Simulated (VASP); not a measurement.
# Density of states of Pb

Lead (Pb), cubic, space group Fm3̄m (No. 225), with a = 4.947 Å. A PBEsol calculation by VASP (10 × 10 × 10 k-points). The cell was relaxed with PBEsol. Zero is the Fermi level.

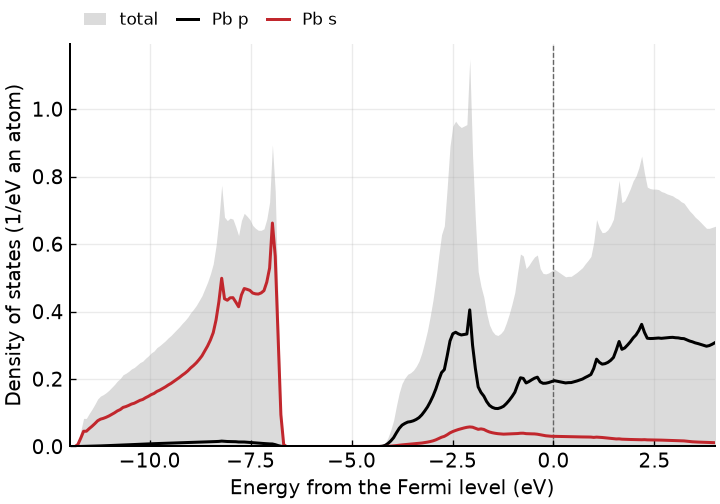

At the Fermi level there are 0.52 states per eV and atom. From about −4.2 eV up to zero the filled states follow one another without a break and hold 2 electrons an atom. The next group, from −11.8 to −6.7 eV, holds 2 electrons: mostly Pb s (about 65 %). The run's other 10 electrons an atom lie deeper. The curves by orbital and the shares of the total count only what lies inside spheres round the atoms; the rest lies between them. Spin–orbit coupling is left out; with Pb in the crystal it would split and shift some of these bands.

Cost of the run (VASP, SCF and DOS, PBEsol, Pb, 1 atom, k-mesh 10×10×10, cutoff 400 eV): 3.8 s of wall time on 2 MPI ranks of Intel Xeon Platinum 8488C (Sapphire Rapids), shared host.
